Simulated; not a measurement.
# GdNi2 (Fd-3m): from the first guess to the electronic structure

Task: find the zero-pressure cell of GdNi2 (Fd-3m) and describe its electrons.

Program: an electronic-structure code. Level of theory: DFT PBE, scalar-relativistic, plane waves, PAW. These are calculated values, not measurements.

## Step 1: The starting structure

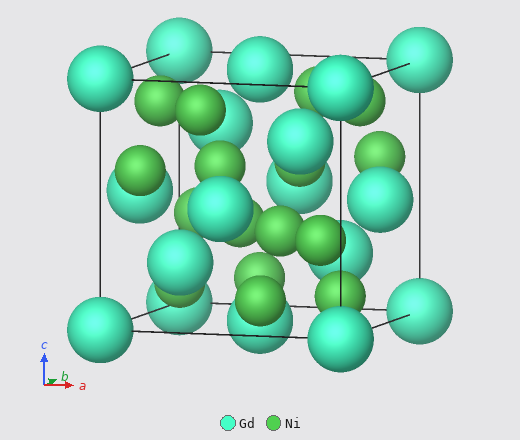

Start, viewed slightly off an axis; gadolinium teal, nickel green. Atoms on the faces are drawn again on the opposite ones. The cell drawn here is the conventional one.

As a file:

```cif
data_structure
_symmetry_space_group_name_H-M 'P 1'
_symmetry_Int_Tables_number 1
_cell_length_a 5.0531
_cell_length_b 5.0531
_cell_length_c 5.0531
_cell_angle_alpha 60.000
_cell_angle_beta 60.000
_cell_angle_gamma 60.000
_cell_volume 91.23
loop_
_atom_site_label
_atom_site_type_symbol
_atom_site_fract_x
_atom_site_fract_y
_atom_site_fract_z
_atom_site_occupancy
Gd1 Gd 0.00000 0.00000 0.00000 1
Gd2 Gd 0.25000 0.25000 0.25000 1
Ni1 Ni 0.62500 0.62500 0.62500 1
Ni2 Ni 0.12500 0.62500 0.62500 1
Ni3 Ni 0.62500 0.12500 0.62500 1
Ni4 Ni 0.62500 0.62500 0.12500 1
```

The moments start at Gd 7.00; Ni 0.80 μB.

## Step 2: At the starting volume

Contents of input.yaml:

```yaml
crystal:
  lattice:
    - [0.0, 3.5730754009, 3.5730754009]
    - [3.5730754009, 0.0, 3.5730754009]
    - [3.5730754009, 3.5730754009, 0.0]
  atoms:
    - { symbol: Gd, position: [0.0, 0.0, 0.0], spin: 7.0 }
    - { symbol: Gd, position: [0.25, 0.25, 0.25], spin: 7.0 }
    - { symbol: Ni, position: [0.625, 0.625, 0.625], spin: 0.8 }
    - { symbol: Ni, position: [0.125, 0.625, 0.625], spin: 0.8 }
    - { symbol: Ni, position: [0.625, 0.125, 0.625], spin: 0.8 }
    - { symbol: Ni, position: [0.625, 0.625, 0.125], spin: 0.8 }
basis:
  ecutwfc: 420
  ecutrho_ratio: 4
kpoints:
  mp_grid: { grid: [10, 10, 10] }
hamiltonian:
  xc: pbe
scf:
  occupations: { method: gaussian, width: 0.05 }
output:
  forces: true
  stress: true
  eigenvalues: true
  populations: true
magnetization:
  spin_polarized: true
```

Launch:

```sh
> dft run input.yaml --threads 4 --pin off --max-ram 10240MiB --backend cpu --events-out ev --progress --plain --runs-dir out
```

Output:

```text
Warning: RAYON_NUM_THREADS=4 ignored (pool sized by the plan → 4); use --threads N
Gd: projections on atomic orbitals take those of the free atom [Kr 4d10] 4f7 5s2 5p6 5d1 6s2, of charge +0.00 (hamiltonian.pseudopotentials.projection_atoms); the dataset's partial waves leave at most 2.5e-4 of an orbital's norm unspanned inside its sphere
Engine: dft, x86_64-unknown-linux-gnu
Pseudopotentials: kind: paw
Pseudopotential: Gd, paw, valence charge 18, recommended cutoff 420 eV (normal), Gd.paw
Pseudopotential: Ni, paw, valence charge 18, recommended cutoff 420 eV (normal), Ni.paw
Functional definition: PBE
  parameter kappa = 0.804
  parameter beta = 0.06672455060314922
  exchange = pbe_x(kappa = kappa, mu = beta*pi^2/3)
  correlation = pbe_c(beta = beta)
Crystal: 6 atoms, lattice volume = 91.234 Å³
Basis set: ecut = 420 eV, 1807 PW (Γ), exchange–correlation on 72×72×72 points (8 copies of the dense FFT grid, shifted against one another)
Bands: 76, of which v1, the nominal top of the filled ones, is band 54 counted from 1 (53 counted from 0)
Symmetry: 48 space group operations
Space group: Fd-3m (ITA 227), of the structure as read, at distance tolerance 4.5e-5 Å
Magnetic group: BNS 227.128 (UNI 1630), of the structure as read, at distance tolerance 4.5e-5 Å
k-points: 47 of 1000
Non-local potential: Gd, projectors of the file, l = 0: 3, l = 1: 2, l = 2: 2, l = 3: 3
Non-local potential: Ni, projectors of the file, l = 0: 3, l = 1: 2, l = 2: 3, l = 3: 1
PAW form: soft (Blöchl's): semilocal exchange-correlation on the pseudo side does not see the compensation charge
PAW one-centre angular grid: Gd, 590 points (default); XC on 64 Gauss nodes
PAW one-centre angular grid: Ni, 590 points (default); XC on 64 Gauss nodes
Initial density: superposition of atomic densities (chi_scale 0.1, normalization cell, long waves kept (reshape's long-wave potential 0.00 eV rms))
Starting moments: Σ|m| = 17.2 μB on 6 of 6 sites
Initial wavefunctions: pseudopotential atomic-orbital guess
Functional: x = pbe(κ = 0.804, μ = 0.2195149727645171), c = pbe(β = 0.06672455060314922)
SCF iter   1: F=—  HF=-42030.218569 eV  |F-HF|=—  |Δ(HF+E_count)|=         —  Δρ=1.65e-1 (↑1.65e-1 ↓6.09e-2)  dr2=3.41e1  dr2_m=2.83e0  M=14.554 μB ∫|m|=14.610 μB  β_m=0.30  ethr=3.10e-3  ⟨swp⟩=5.7  Hψ=22670  notcnv=0  defer=22
Mixer restart at iter 1: flushing history
preconditioner: auto → Kerker (q_TF=auto, 2.806 Å⁻¹)  [metal: Δε(μ)=0.007 eV  Ē_g=8.942 eV  σ=0.050 eV  W_gap=0.08  n_scr=26 (ndim 8)  ℏωp=33.0 eV  f_vac=0.000  D(μ)=5.25/eV (n_scr^D=58)]
spin=Collinear: Kerker preconditioning applied to the charge; magnetization (m = ρ↑ − ρ↓) channel mixes plain (no charge-response kernel on spin).
SCF iter   2: F=—  HF=-42020.673081 eV  |F-HF|=—  |Δ(HF+E_count)|=    9.55e0  Δρ=7.12e-2 (↑3.60e-2 ↓7.12e-2)  dr2=6.85e-1  dr2_m=2.17e0  M=14.198 μB ∫|m|=14.267 μB  β_m=0.30  ethr=3.10e-3  ⟨swp⟩=3.0  Hψ=15713  notcnv=0  defer=769
SCF iter   3: F=—  HF=-42022.183692 eV  |F-HF|=—  |Δ(HF+E_count)|=    1.51e0  Δρ=5.10e-2 (↑3.26e-2 ↓5.10e-2)  dr2=2.67e-1  dr2_m=1.37e0  M=14.118 μB ∫|m|=14.194 μB  β_m=0.32  ethr=6.34e-4  ⟨swp⟩=3.0  Hψ=15834  notcnv=0  defer=751
SCF iter   4: F=—  HF=-42024.372859 eV  |F-HF|=—  |Δ(HF+E_count)|=    2.19e0  Δρ=4.44e-2 (↑6.02e-3 ↓4.44e-2)  dr2=1.41e0  dr2_m=4.40e-1  M=14.078 μB ∫|m|=14.143 μB  β_m=0.65  ethr=2.47e-4  ⟨swp⟩=3.4  Hψ=14124  notcnv=0  defer=751
SCF iter   5: F=—  HF=-42025.825087 eV  |F-HF|=—  |Δ(HF+E_count)|=    1.45e0  Δρ=1.02e-2 (↑1.02e-2 ↓5.81e-3)  dr2=7.98e-2  dr2_m=4.03e-2  M=14.061 μB ∫|m|=14.233 μB  β_m=0.83  ethr=2.47e-4  ⟨swp⟩=3.4  Hψ=15639  notcnv=0  defer=764
SCF iter   6: F=—  HF=-42025.738117 eV  |F-HF|=—  |Δ(HF+E_count)|=   8.70e-2  Δρ=1.04e-2 (↑8.32e-3 ↓1.04e-2)  dr2=1.86e-1  dr2_m=4.21e-3  M=14.058 μB ∫|m|=14.383 μB  β_m=0.90  ethr=7.39e-5  ⟨swp⟩=2.6  Hψ=13114  notcnv=0  defer=780
SCF iter   7: F=—  HF=-42025.797824 eV  |F-HF|=—  |Δ(HF+E_count)|=   5.97e-2  Δρ=1.93e-3 (↑1.93e-3 ↓1.78e-3)  dr2=6.22e-3  dr2_m=8.12e-4  M=14.050 μB ∫|m|=14.330 μB  β_m=0.73  ethr=7.39e-5  ⟨swp⟩=2.5  Hψ=12893  notcnv=0  defer=780
SCF iter   8: F=—  HF=-42025.798262 eV  |F-HF|=—  |Δ(HF+E_count)|=   4.38e-4  Δρ=8.69e-4 (↑6.14e-4 ↓8.69e-4)  dr2=1.59e-3  dr2_m=2.15e-5  M=14.047 μB ∫|m|=14.310 μB  β_m=0.86  ethr=5.76e-6  ⟨swp⟩=2.5  Hψ=14606  notcnv=0  defer=778
SCF iter   9: F=—  HF=-42025.798470 eV  |F-HF|=—  |Δ(HF+E_count)|=   2.07e-4  Δρ=2.72e-4 (↑1.17e-4 ↓2.72e-4)  dr2=3.28e-5  dr2_m=2.52e-5  M=14.046 μB ∫|m|=14.313 μB  β_m=0.93  ethr=1.47e-6  ⟨swp⟩=2.2  Hψ=10400  notcnv=0  defer=778
SCF iter  10: F=—  HF=-42025.798497 eV  |F-HF|=—  |Δ(HF+E_count)|=   2.79e-5  Δρ=1.19e-4 (↑1.19e-4 ↓1.00e-4)  dr2=4.41e-5  dr2_m=2.89e-7  M=14.045 μB ∫|m|=14.310 μB  β_m=0.97  ethr=3.03e-8  ⟨swp⟩=2.0  Hψ=11280  notcnv=0  defer=778
SCF iter  11: F=—  HF=-42025.798494 eV  |F-HF|=—  |Δ(HF+E_count)|=   3.32e-6  Δρ=4.80e-5 (↑3.86e-5 ↓4.80e-5)  dr2=6.41e-6  dr2_m=5.21e-8  M=14.045 μB ∫|m|=14.310 μB  β_m=0.98  ethr=3.03e-8  ⟨swp⟩=1.1  Hψ=7152  notcnv=0  defer=778
SCF iter  12: F=—  HF=-42025.798494 eV  |F-HF|=—  |Δ(HF+E_count)|=   2.37e-7  Δρ=2.86e-6 (↑2.86e-6 ↓2.39e-6)  dr2=1.22e-8  dr2_m=1.06e-9  M=14.045 μB ∫|m|=14.310 μB  β_m=0.99  ethr=5.94e-9  ⟨swp⟩=2.1  Hψ=9239  notcnv=0  defer=778
SCF iter  13: F=-42025.798494 eV  HF=-42025.798494 eV  |F-HF|=6.61e-8  |Δ(HF+E_count)|=   1.83e-8  Δρ=4.68e-6 (↑4.68e-6 ↓4.58e-6)  dr2=6.70e-8  dr2_m=2.13e-10  M=14.045 μB ∫|m|=14.310 μB  ethr=1.13e-11  ⟨swp⟩=8.5  Hψ=31114  notcnv=0
SCF 1 converged in 13 iterations: F = -42025.798494 eV  dr2 = 6.70e-8
SCF converged after 13 iterations
Magnetization: 14.0447 μB (61.0224 up, 46.9776 down)
Absolute magnetization: 14.3101 μB (∫|ρ↑−ρ↓|, with the PAW one-centre terms)
Spin contamination: 0.0929 ħ² per cell (⟨S²⟩ above its minimum at these occupations)
Per-site moments (μB) at R_I (Å): [(6.948734963677546, 1.2220880154072564), (6.94873496367754, 1.2220880154072562), (-0.030499562004434766, 1.042200161337733), (-0.03049956200443338, 1.042200161337733), (-0.030499562004434, 1.042200161337733), (-0.030499562004432625, 1.042200161337733)]
Free energy (F): -42025.798494 eV
Harris-Foulkes:  -42025.798494 eV  (|F-HF|=6.61e-8)
Internal energy: -42025.795547 eV  (E = F + TS)
E sigma→0 (E₀):  -42025.797021 eV
Entropy (-TS):   -0.002947 eV (-0.491 meV/atom)
Fermi energy:    17.799763 eV
--- Per-component energies (eV) ---
  E_band       = -1003.345278
  E_kinetic    = 1948.943799
  E_local      = -18639.269774  (includes V_loc(G=0)·N_el)
  E_nonlocal   = 3120.729780
  E_hartree    = 7915.989975
  E_xc         = -810.509772
  E_vxc        = -949.674452  (∫ρ·V_xc dr)
  E_paw        = -19421.090070  (= ΣΔE_a)
  E_vpaw       = -2316.092376  (= ΣTr[D̂ρ^β])
  E_aug_tail   = 0.001987  (compensation charges beyond the density's cutoff)
  E_ewald      = -16140.591473
  E_smearing   = -0.002947  (= −TS)
  E_closure    = 0.000000  (closes the sum)
  Σ components = -42025.798494   (vs F -42025.798494, Δ=0.00e0)
--- Forces (eV/Å), atoms counted from 1 ---
  atom   1  Gd    -0.00000000    -0.00000000     0.00000000
  atom   2  Gd    -0.00000000     0.00000000    -0.00000000
  atom   3  Ni     0.00000000    -0.00000000     0.00000000
  atom   4  Ni     0.00000000    -0.00000000     0.00000000
  atom   5  Ni     0.00000000     0.00000000     0.00000000
  atom   6  Ni     0.00000000    -0.00000000    -0.00000000
  max |Σ_I F_I| component: 2.78e-17 eV/Å
--- Stress (GPa, compression-positive) ---
        3.175688       0.000000      -0.000000
        0.000000       3.175688      -0.000000
        0.000000       0.000000       3.175688
  P = ⅓ Tr σ = 3.1757 GPa (31.757 kbar)
--- Band table (eV; the first three rows and the last of 94) ---
  k-point 0 ↑: bands = ["-85.2103", "-85.1920", "-85.1920", "-85.1920", "-45.7049", "-45.6308", "-45.6308", "-45.6308", "-45.6082", "-45.6082", "-45.5547", "-45.5547", "-45.5547", "-45.5407", "-45.5407", "-45.5407", "-26.9582", "-26.6956", "-4.7339", "-4.7339", "-4.7339", "-4.0381", "-4.0381", "-4.0381", "10.3894", "13.4745", "13.4745", "13.4745", "13.5167", "13.5896", "13.5896", "13.5896", "13.7346", "13.7346", "13.7346", "13.7523", "13.7661", "13.7661", "13.7661", "14.2062", "14.4332", "14.4332", "14.4332", "15.3007", "15.3007", "15.4316", "15.4316", "15.4316", "16.3397", "16.3397", "16.7331", "16.7331", "16.7331", "16.7862", "16.7862", "16.7862", "16.7989", "16.7989", "17.7084", "17.7084", "17.7084", "17.7397", "17.7397", "17.7397", "18.4949", "19.3784", "19.3784", "19.3784", "23.7249", "23.7249", "25.0604", "25.2386", "25.2386", "25.2386", "27.7647", "27.7647"]
  k-point 1 ↑: bands = ["-85.2100", "-85.1924", "-85.1920", "-85.1920", "-45.7025", "-45.6301", "-45.6297", "-45.6297", "-45.6076", "-45.6076", "-45.5559", "-45.5559", "-45.5547", "-45.5439", "-45.5412", "-45.5412", "-26.9534", "-26.7005", "-4.7427", "-4.7427", "-4.7344", "-4.0407", "-4.0283", "-4.0283", "10.5116", "13.4786", "13.4786", "13.4803", "13.5210", "13.5879", "13.5950", "13.5950", "13.7211", "13.7211", "13.7268", "13.7458", "13.7668", "13.7678", "13.7678", "14.2283", "14.4116", "14.4116", "14.4654", "15.3203", "15.3203", "15.3599", "15.4040", "15.4040", "16.2992", "16.2992", "16.6737", "16.7094", "16.7094", "16.7847", "16.7868", "16.7868", "16.9242", "16.9242", "17.4676", "17.4676", "17.5199", "17.7397", "18.0053", "18.0559", "18.0559", "19.3500", "19.3500", "19.9302", "23.6403", "23.6403", "25.1802", "25.2814", "25.2814", "25.6392", "26.5607", "27.2806"]
  k-point 2 ↑: bands = ["-85.2090", "-85.1933", "-85.1920", "-85.1920", "-45.6958", "-45.6278", "-45.6269", "-45.6269", "-45.6056", "-45.6056", "-45.5597", "-45.5597", "-45.5547", "-45.5529", "-45.5422", "-45.5422", "-26.9399", "-26.7142", "-4.7646", "-4.7646", "-4.7389", "-4.0439", "-4.0039", "-4.0039", "10.8619", "13.4869", "13.4869", "13.4899", "13.5330", "13.5834", "13.6131", "13.6131", "13.6915", "13.6915", "13.6998", "13.7394", "13.7627", "13.7627", "13.7685", "14.2420", "14.3695", "14.3695", "14.5712", "15.1623", "15.3631", "15.3631", "15.3960", "15.3960", "16.2312", "16.2312", "16.4570", "16.5117", "16.5117", "16.7808", "16.7923", "16.7923", "16.9295", "17.0057", "17.0057", "17.6666", "17.6666", "17.6709", "17.7396", "18.3178", "18.3178", "19.2948", "19.2948", "20.6558", "23.4362", "23.4362", "24.8905", "25.4516", "25.4516", "25.5582", "26.3765", "26.3765"]
  k-point 46 ↓: bands = ["-85.2358", "-85.2358", "-85.2267", "-85.2267", "-45.6794", "-45.6794", "-45.6422", "-45.6422", "-45.6239", "-45.6239", "-45.6214", "-45.6214", "-45.6011", "-45.6011", "-45.5873", "-45.5873", "-23.7700", "-23.7700", "-2.8126", "-2.8126", "-2.2015", "-2.2015", "-1.5545", "-1.5545", "13.2554", "13.2554", "14.7849", "14.7849", "15.0649", "15.0649", "15.2661", "15.2661", "15.4976", "15.4976", "15.6446", "15.6446", "15.9103", "15.9103", "16.0034", "16.0034", "16.4284", "16.4284", "16.6198", "16.6198", "17.0121", "17.0121", "17.8708", "17.8708", "18.6231", "18.6231", "18.6617", "18.6617", "18.7226", "18.7226", "18.8147", "18.8147", "18.9461", "18.9461", "18.9591", "18.9591", "18.9886", "18.9886", "19.7811", "19.7811", "20.4482", "20.4482", "21.3984", "21.3984", "22.8327", "22.8327", "23.2850", "23.2850", "26.5941", "26.5941", "27.9124", "27.9124"]
--- Löwdin populations: 6 sites ---
  site symbol       q [e]    m [muB]
     0     Gd     18.2789     7.1005
     1     Gd     18.2789     7.1005
     2     Ni     17.6679    -0.0367
     3     Ni     17.6679    -0.0367
     4     Ni     17.6679    -0.0367
     5     Ni     17.6679    -0.0367
  spilling = 0.007135 (of n_electrons = 108.000000)
```

Run time: 26 s. Hardware: 4 threads of Intel Xeon Platinum 8259CL at 2.50GHz (Skylake/Cascade Lake), shared host; peak memory 0.9 GiB.

This gives: volume 15.206 Å³/atom, pressure 3.18 GPa, metallic, moments in the atoms' spheres Gd 6.95 μB.

(Continued in part 2 of 4.)
